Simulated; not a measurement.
ZrSeS: geometry relaxation (part 1 of 2)

The run: geometry relaxation of ZrSeS (P3m1, 3 atoms in the cell). Method and program: DFT, PBE, dispersion d3bj, plane waves, PAW, no spin polarisation.

The structure derives from a Materials Project entry.

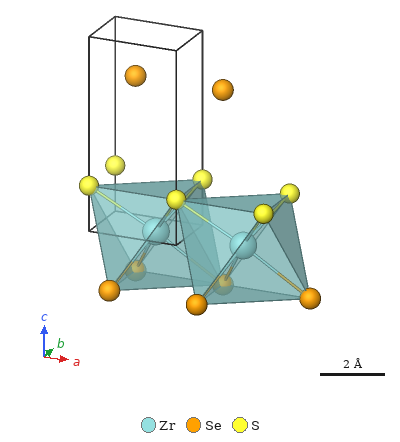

Figure 1. The structure as given in the input (polyhedral view of the cell of the calculation, repeated 2 × 1 × 1, seen slightly off an axis; polyhedra are completed across the faces of the cell).

### Input file
```yaml
crystal:
  lattice:
    - [3.7500238339, 0.0, 0.0]
    - [-1.8750119169, 3.2476159049, 0.0]
    - [0.0, 0.0, 6.2348208942]
  atoms:
    - { symbol: Zr, position: [0.66666667, 0.33333333, 0.01250955] }
    - { symbol: Se, position: [0.33333333, 0.66666667, 0.75337843] }
    - { symbol: S, position: [0.0, 0.0, 0.23411203] }
basis:
  ecutwfc: 420
kpoints:
  mp_grid: { grid: [12, 12, 6] }
hamiltonian:
  xc: pbe
  dispersion: d3bj
scf:
  occupations: { method: gaussian, width: 0.02 }
  mixing: { preconditioner: kerker_dos }
output:
  forces: true
  eigenvalues: true
  stress: true
relax:
  adjacent_minimum: "off"
  f_tol: 0.005
  max_steps: 80
  cell: { stress_tol: 0.05 }
```

Run on 4 threads of Arm Neoverse V1, 24 GiB of memory available, shared host.

Run as:
```bash
dft run input.yaml --threads 4 --pin off --max-ram 9216MiB --backend cpu --events-out ev --progress --plain --runs-dir out
```

### Log
```
The last accepted step is kept in [file] (removed where the run ends without a failure and the disk answers)
Engine: dft, aarch64-unknown-linux-gnu
Pseudopotentials: kind: paw
Pseudopotential: Zr, paw, valence charge 12, recommended cutoff 420 eV (normal), Zr.paw
Pseudopotential: Se, paw, valence charge 16, recommended cutoff 420 eV (normal), Se.paw
Pseudopotential: S, paw, valence charge 6, recommended cutoff 420 eV (normal), S.paw
Functional definition: PBE
  parameter kappa = 0.804
  parameter beta = 0.06672455060314922
  exchange = pbe_x(kappa = kappa, mu = beta*pi^2/3)
  correlation = pbe_c(beta = beta)
Crystal: 3 atoms, lattice volume = 75.932 Å³
Basis set: ecut = 420 eV, 1521 PW (Γ), exchange–correlation on 54×54×90 points (8 copies of the dense FFT grid, shifted against one another)
Bands: 21, of which v1, the nominal top of the filled ones, is band 17 counted from 1 (16 counted from 0)
Symmetry: 6 space group operations
Space group: P3m1 (ITA 156), of the structure as read, at distance tolerance 4.2e-5 Å
k-points: 100 of 864 (time reversal used)
Non-local potential: Zr, projectors of the file, l = 0: 3, l = 1: 2, l = 2: 2, l = 3: 2
Non-local potential: Se, projectors of the file, l = 0: 2, l = 1: 2, l = 2: 3, l = 3: 1
Non-local potential: S, projectors of the file, l = 0: 2, l = 1: 2, l = 2: 2
PAW form: soft (Blöchl's): semilocal exchange-correlation on the pseudo side does not see the compensation charge
PAW one-centre angular grid: Zr, 590 points (default); XC on 64 Gauss nodes
PAW one-centre angular grid: Se, 590 points (default); XC on 64 Gauss nodes
PAW one-centre angular grid: S, 110 points (default); XC on 64 Gauss nodes
Initial density: superposition of atomic densities (neutral atoms: chi_scale 0, normalization atom), corrected by the library's trained network
Initial wavefunctions: pseudopotential atomic-orbital guess
Functional: x = pbe(κ = 0.804, μ = 0.2195149727645171), c = pbe(β = 0.06672455060314922)
SCF iter   1: F=—  HF=-10560.398370 eV  |F-HF|=—  |Δ(HF+E_count)|=         —  Δρ=1.40e-3  dr2=2.02e-3  ethr=1.77e-3  ⟨swp⟩=6.1  Hψ=9543  notcnv=0
SCF iter   2: F=—  HF=-10560.398219 eV  |F-HF|=—  |Δ(HF+E_count)|=   1.51e-4  Δρ=9.86e-4  dr2=1.55e-3  ethr=5.94e-6  ⟨swp⟩=2.0  Hψ=4971  notcnv=0
SCF iter   3: F=—  HF=-10560.397959 eV  |F-HF|=—  |Δ(HF+E_count)|=   2.60e-4  Δρ=5.29e-4  dr2=1.29e-4  ethr=4.55e-6  ⟨swp⟩=2.0  Hψ=2722  notcnv=0
SCF iter   4: F=—  HF=-10560.398113 eV  |F-HF|=—  |Δ(HF+E_count)|=   1.54e-4  Δρ=2.41e-4  dr2=1.33e-4  ethr=3.79e-7  ⟨swp⟩=2.0  Hψ=2886  notcnv=0
SCF iter   5: F=—  HF=-10560.398101 eV  |F-HF|=—  |Δ(HF+E_count)|=   1.24e-5  Δρ=6.66e-5  dr2=2.03e-6  ethr=3.79e-7  ⟨swp⟩=2.0  Hψ=2627  notcnv=0
SCF iter   6: F=—  HF=-10560.398039 eV  |F-HF|=—  |Δ(HF+E_count)|=   6.16e-5  Δρ=1.68e-5  dr2=2.11e-7  ethr=5.97e-9  ⟨swp⟩=2.0  Hψ=3646  notcnv=0
SCF iter   7: F=-10560.398040 eV  HF=-10560.398040 eV  |F-HF|=4.22e-8  |Δ(HF+E_count)|=   2.50e-7  Δρ=5.70e-6  dr2=1.35e-8  ethr=2.94e-10  ⟨swp⟩=4.7  Hψ=7871  notcnv=0
SCF 1 converged in 7 iterations: F = -10560.398040 eV  dr2 = 1.35e-8
  greatest PAW one-centre occupation: 1.000 electrons in one spin orbital (limit 2), on the Se atom at site 1 (counted from 0), in its partial waves of l = 2
relax step   1: F+E_penalty+E_count = -10560.39803970 eV  Δ(F+E_penalty+E_count) = +0.000e0 eV  max|allowed force component| = 1.502e-1 eV/Å  Δτ_max = 0.0000 Å  P = -1.832 GPa  Ω = 75.932 Å³  (7 SCF iters, dr2 threshold 1.00e-7 eV, accepted)
Crystal: 3 atoms, lattice volume = 67.040 Å³
Basis set: ecut = 420 eV, 1291 PW (Γ), exchange–correlation on 54×54×90 points (8 copies of the dense FFT grid, shifted against one another)
Initial density: handed on by an earlier stage of this run
Initial wavefunctions: those handed on with the density
iter 1 solved again at ethr=2.67e-3 eV; its pass at ethr=3.10e-3 eV (dr2=9.07e-1 eV) is discarded
SCF iter   1: F=—  HF=-10560.557931 eV  |F-HF|=—  |Δ(HF+E_count)|=         —  Δρ=1.95e-2  dr2=9.11e-1  ethr=2.67e-3  ⟨swp⟩=1.0  Hψ=12743  notcnv=0
SCF iter   2: F=—  HF=-10560.423278 eV  |F-HF|=—  |Δ(HF+E_count)|=   1.35e-1  Δρ=1.13e-2  dr2=1.67e-1  ethr=2.67e-3  ⟨swp⟩=2.2  Hψ=3116  notcnv=0
SCF iter   3: F=—  HF=-10560.389553 eV  |F-HF|=—  |Δ(HF+E_count)|=   3.37e-2  Δρ=3.05e-3  dr2=4.31e-3  ethr=4.91e-4  ⟨swp⟩=2.1  Hψ=3263  notcnv=0
SCF iter   4: F=—  HF=-10560.389525 eV  |F-HF|=—  |Δ(HF+E_count)|=   2.83e-5  Δρ=1.36e-3  dr2=7.32e-4  ethr=1.27e-5  ⟨swp⟩=2.2  Hψ=3308  notcnv=0
SCF iter   5: F=—  HF=-10560.389875 eV  |F-HF|=—  |Δ(HF+E_count)|=   3.50e-4  Δρ=3.56e-4  dr2=1.99e-4  ethr=2.15e-6  ⟨swp⟩=2.0  Hψ=3297  notcnv=0
SCF iter   6: F=—  HF=-10560.389838 eV  |F-HF|=—  |Δ(HF+E_count)|=   3.70e-5  Δρ=1.05e-4  dr2=7.32e-6  ethr=5.86e-7  ⟨swp⟩=2.0  Hψ=2826  notcnv=0
SCF iter   7: F=-10560.389839 eV  HF=-10560.389839 eV  |F-HF|=3.11e-7  |Δ(HF+E_count)|=   7.85e-7  Δρ=2.68e-5  dr2=2.65e-7  ethr=8.82e-10  ⟨swp⟩=3.2  Hψ=8872  notcnv=0
the search or the solves at the SCF's close seem to have found levels that the self-consistency loop had missed (the run counts 1). By its estimate they hold under 1e-12 electrons; where the run keeps them, the occupations were computed again with them
SCF 2 converged in 7 iterations: F = -10560.389839 eV  dr2 = 2.65e-7
relax step   2: F+E_penalty+E_count = -10560.38983950 eV  Δ(F+E_penalty+E_count) = +8.200e-3 eV  max|allowed force component| = 6.006e-1 eV/Å  Δτ_max = 0.1863 Å  P = +0.095 GPa  Ω = 67.040 Å³  energy of the carried Pulay correction = +8.921e-4 eV  (7 SCF iters, dr2 threshold 3.00e-7 eV, rejected (line search))
Crystal: 3 atoms, lattice volume = 72.007 Å³
Basis set: ecut = 420 eV, 1401 PW (Γ), exchange–correlation on 54×54×90 points (8 copies of the dense FFT grid, shifted against one another)
iter 1 solved again at ethr=8.83e-4 eV; its pass at ethr=3.10e-3 eV (dr2=3.00e-1 eV) is discarded
SCF iter   1: F=—  HF=-10560.501332 eV  |F-HF|=—  |Δ(HF+E_count)|=         —  Δρ=1.18e-2  dr2=3.02e-1  ethr=8.83e-4  ⟨swp⟩=1.0  Hψ=12765  notcnv=0
SCF iter   2: F=—  HF=-10560.541977 eV  |F-HF|=—  |Δ(HF+E_count)|=   4.06e-2  Δρ=1.45e-2  dr2=6.07e-1  ethr=8.83e-4  ⟨swp⟩=3.7  Hψ=4229  notcnv=0
SCF iter   3: F=—  HF=-10560.440460 eV  |F-HF|=—  |Δ(HF+E_count)|=   1.02e-1  Δρ=3.88e-3  dr2=2.55e-2  ethr=8.83e-4  ⟨swp⟩=2.1  Hψ=3374  notcnv=0
SCF iter   4: F=—  HF=-10560.436413 eV  |F-HF|=—  |Δ(HF+E_count)|=   4.05e-3  Δρ=1.11e-3  dr2=6.87e-4  ethr=7.50e-5  ⟨swp⟩=2.0  Hψ=3098  notcnv=0
SCF iter   5: F=—  HF=-10560.436576 eV  |F-HF|=—  |Δ(HF+E_count)|=   1.63e-4  Δρ=3.67e-4  dr2=8.44e-5  ethr=2.02e-6  ⟨swp⟩=2.2  Hψ=3241  notcnv=0
SCF iter   6: F=—  HF=-10560.436625 eV  |F-HF|=—  |Δ(HF+E_count)|=   4.93e-5  Δρ=1.86e-4  dr2=6.06e-5  ethr=2.48e-7  ⟨swp⟩=2.0  Hψ=2888  notcnv=0
SCF iter   7: F=—  HF=-10560.436619 eV  |F-HF|=—  |Δ(HF+E_count)|=   6.60e-6  Δρ=4.62e-5  dr2=1.74e-6  ethr=1.78e-7  ⟨swp⟩=2.0  Hψ=2705  notcnv=0
SCF iter   8: F=—  HF=-10560.436618 eV  |F-HF|=—  |Δ(HF+E_count)|=   1.79e-7  Δρ=1.10e-5  dr2=5.87e-8  ethr=5.13e-9  ⟨swp⟩=2.0  Hψ=2880  notcnv=0
SCF iter   9: F=—  HF=-10560.436618 eV  |F-HF|=—  |Δ(HF+E_count)|=   2.67e-9  Δρ=1.90e-6  dr2=1.83e-9  ethr=1.73e-10  ⟨swp⟩=2.0  Hψ=2836  notcnv=0
SCF iter  10: F=—  HF=-10560.436618 eV  |F-HF|=—  |Δ(HF+E_count)|=  8.84e-10  Δρ=4.26e-7  dr2=1.43e-10  ethr=5.38e-12  ⟨swp⟩=2.0  Hψ=3734  notcnv=0
SCF iter  11: F=-10560.436618 eV  HF=-10560.436618 eV  |F-HF|=3.09e-11  |Δ(HF+E_count)|=  1.62e-10  Δρ=1.14e-7  dr2=6.66e-12  ethr=1.00e-12  ⟨swp⟩=6.0  Hψ=9850  notcnv=0
SCF 3 converged in 11 iterations: F = -10560.436618 eV  dr2 = 6.66e-12
relax step   3: F+E_penalty+E_count = -10560.43661843 eV  Δ(F+E_penalty+E_count) = -3.858e-2 eV  max|allowed force component| = 7.905e-2 eV/Å  Δτ_max = 0.0631 Å  P = -0.486 GPa  Ω = 72.007 Å³  energy of the carried Pulay correction = +3.805e-4 eV  (11 SCF iters, accepted)
Crystal: 3 atoms, lattice volume = 69.581 Å³
Basis set: ecut = 420 eV, 1387 PW (Γ), exchange–correlation on 54×54×90 points (8 copies of the dense FFT grid, shifted against one another)
iter 1 solved again at ethr=1.15e-4 eV; its pass at ethr=3.10e-3 eV (dr2=3.92e-2 eV) is discarded
SCF iter   1: F=—  HF=-10560.455793 eV  |F-HF|=—  |Δ(HF+E_count)|=         —  Δρ=4.74e-3  dr2=3.93e-2  ethr=1.15e-4  ⟨swp⟩=1.0  Hψ=12894  notcnv=0
SCF iter   2: F=—  HF=-10560.460098 eV  |F-HF|=—  |Δ(HF+E_count)|=   4.30e-3  Δρ=5.10e-3  dr2=7.06e-2  ethr=1.15e-4  ⟨swp⟩=3.8  Hψ=4184  notcnv=0
SCF iter   3: F=—  HF=-10560.447375 eV  |F-HF|=—  |Δ(HF+E_count)|=   1.27e-2  Δρ=1.49e-3  dr2=2.01e-3  ethr=1.15e-4  ⟨swp⟩=2.4  Hψ=3132  notcnv=0
SCF iter   4: F=—  HF=-10560.447102 eV  |F-HF|=—  |Δ(HF+E_count)|=   2.73e-4  Δρ=4.07e-4  dr2=7.16e-5  ethr=5.93e-6  ⟨swp⟩=2.0  Hψ=3079  notcnv=0
SCF iter   5: F=—  HF=-10560.447118 eV  |F-HF|=—  |Δ(HF+E_count)|=   1.53e-5  Δρ=1.76e-4  dr2=3.51e-5  ethr=2.11e-7  ⟨swp⟩=2.0  Hψ=2890  notcnv=0
SCF iter   6: F=—  HF=-10560.447118 eV  |F-HF|=—  |Δ(HF+E_count)|=   4.87e-7  Δρ=6.44e-5  dr2=2.72e-6  ethr=1.03e-7  ⟨swp⟩=2.0  Hψ=2722  notcnv=0
SCF iter   7: F=-10560.447119 eV  HF=-10560.447119 eV  |F-HF|=7.93e-8  |Δ(HF+E_count)|=   9.97e-7  Δρ=1.69e-5  dr2=9.35e-8  ethr=8.82e-10  ⟨swp⟩=3.0  Hψ=8494  notcnv=0
SCF 4 converged in 7 iterations: F = -10560.447119 eV  dr2 = 9.35e-8
relax step   4: F+E_penalty+E_count = -10560.44711922 eV  Δ(F+E_penalty+E_count) = -1.050e-2 eV  max|allowed force component| = 3.952e-2 eV/Å  Δτ_max = 0.0526 Å  P = -0.051 GPa  Ω = 69.581 Å³  energy of the carried Pulay correction = +6.260e-4 eV  (7 SCF iters, dr2 threshold 3.00e-7 eV, accepted)
Crystal: 3 atoms, lattice volume = 68.694 Å³
Basis set: ecut = 420 eV, 1363 PW (Γ), exchange–correlation on 54×54×90 points (8 copies of the dense FFT grid, shifted against one another)
iter 1 solved again at ethr=5.64e-6 eV; its pass at ethr=3.10e-3 eV (dr2=1.92e-3 eV) is discarded
SCF iter   1: F=—  HF=-10560.444581 eV  |F-HF|=—  |Δ(HF+E_count)|=         —  Δρ=1.14e-3  dr2=1.88e-3  ethr=5.64e-6  ⟨swp⟩=2.1  Hψ=14044  notcnv=0
SCF iter   2: F=—  HF=-10560.444830 eV  |F-HF|=—  |Δ(HF+E_count)|=   2.49e-4  Δρ=1.14e-3  dr2=2.82e-3  ethr=5.53e-6  ⟨swp⟩=2.0  Hψ=3105  notcnv=0
SCF iter   3: F=—  HF=-10560.444325 eV  |F-HF|=—  |Δ(HF+E_count)|=   5.05e-4  Δρ=4.41e-4  dr2=8.53e-5  ethr=5.53e-6  ⟨swp⟩=2.0  Hψ=3100  notcnv=0
SCF iter   4: F=—  HF=-10560.444341 eV  |F-HF|=—  |Δ(HF+E_count)|=   1.67e-5  Δρ=1.32e-4  dr2=1.15e-5  ethr=2.51e-7  ⟨swp⟩=2.0  Hψ=2739  notcnv=0
SCF iter   5: F=—  HF=-10560.444345 eV  |F-HF|=—  |Δ(HF+E_count)|=   3.47e-6  Δρ=4.44e-5  dr2=2.06e-6  ethr=3.37e-8  ⟨swp⟩=2.0  Hψ=2893  notcnv=0
SCF iter   6: F=-10560.444345 eV  HF=-10560.444345 eV  |F-HF|=3.26e-8  |Δ(HF+E_count)|=   9.00e-8  Δρ=1.40e-5  dr2=9.15e-8  ethr=8.82e-10  ⟨swp⟩=3.1  Hψ=8610  notcnv=0
the search or the solves at the SCF's close seem to have found levels that the self-consistency loop had missed (the run counts 1). By its estimate they hold under 1e-12 electrons; where the run keeps them, the occupations were computed again with them
SCF 5 converged in 6 iterations: F = -10560.444345 eV  dr2 = 9.15e-8
relax step   5: F+E_penalty+E_count = -10560.44434490 eV  Δ(F+E_penalty+E_count) = +2.774e-3 eV  max|allowed force component| = 2.085e-1 eV/Å  Δτ_max = 0.0014 Å  P = +1.031 GPa  Ω = 68.694 Å³  energy of the carried Pulay correction = +7.178e-4 eV  (6 SCF iters, dr2 threshold 3.00e-7 eV, rejected (line search))
Crystal: 3 atoms, lattice volume = 69.280 Å³
iter 1 solved again at ethr=3.93e-6 eV; its pass at ethr=3.10e-3 eV (dr2=1.34e-3 eV) is discarded
SCF iter   1: F=—  HF=-10560.448416 eV  |F-HF|=—  |Δ(HF+E_count)|=         —  Δρ=7.99e-4  dr2=1.32e-3  ethr=3.93e-6  ⟨swp⟩=2.0  Hψ=12985  notcnv=0
SCF iter   2: F=—  HF=-10560.448622 eV  |F-HF|=—  |Δ(HF+E_count)|=   2.06e-4  Δρ=1.01e-3  dr2=2.48e-3  ethr=3.89e-6  ⟨swp⟩=2.0  Hψ=3263  notcnv=0
SCF iter   3: F=—  HF=-10560.448185 eV  |F-HF|=—  |Δ(HF+E_count)|=   4.37e-4  Δρ=3.22e-4  dr2=8.75e-5  ethr=3.89e-6  ⟨swp⟩=2.0  Hψ=3086  notcnv=0
SCF iter   4: F=—  HF=-10560.448165 eV  |F-HF|=—  |Δ(HF+E_count)|=   2.06e-5  Δρ=6.72e-5  dr2=3.71e-6  ethr=2.57e-7  ⟨swp⟩=2.0  Hψ=2659  notcnv=0
SCF iter   5: F=—  HF=-10560.448166 eV  |F-HF|=—  |Δ(HF+E_count)|=   1.02e-6  Δρ=3.17e-5  dr2=1.35e-6  ethr=1.09e-8  ⟨swp⟩=2.0  Hψ=2900  notcnv=0
SCF iter   6: F=—  HF=-10560.448166 eV  |F-HF|=—  |Δ(HF+E_count)|=   4.93e-7  Δρ=1.00e-5  dr2=4.90e-8  ethr=3.96e-9  ⟨swp⟩=2.0  Hψ=2778  notcnv=0
SCF iter   7: F=—  HF=-10560.448166 eV  |F-HF|=—  |Δ(HF+E_count)|=   9.12e-9  Δρ=3.32e-6  dr2=3.17e-9  ethr=1.44e-10  ⟨swp⟩=2.0  Hψ=2791  notcnv=0
SCF iter   8: F=—  HF=-10560.448166 eV  |F-HF|=—  |Δ(HF+E_count)|=   1.91e-9  Δρ=5.11e-7  dr2=8.86e-11  ethr=9.31e-12  ⟨swp⟩=2.1  Hψ=3098  notcnv=0
SCF iter   9: F=-10560.448166 eV  HF=-10560.448166 eV  |F-HF|=3.64e-12  |Δ(HF+E_count)|=  6.55e-11  Δρ=1.06e-7  dr2=6.65e-12  ethr=1.00e-12  ⟨swp⟩=6.0  Hψ=10420  notcnv=0
SCF 6 converged in 9 iterations: F = -10560.448166 eV  dr2 = 6.65e-12
relax step   6: F+E_penalty+E_count = -10560.44816610 eV  Δ(F+E_penalty+E_count) = -1.047e-3 eV  max|allowed force component| = 6.965e-3 eV/Å  Δτ_max = 0.0067 Å  P = -0.015 GPa  Ω = 69.280 Å³  energy of the carried Pulay correction = +6.570e-4 eV  (9 SCF iters, accepted)
Crystal: 3 atoms, lattice volume = 69.261 Å³
iter 1 solved again at ethr=2.11e-9 eV; its pass at ethr=3.10e-3 eV (dr2=7.17e-7 eV) is discarded
```
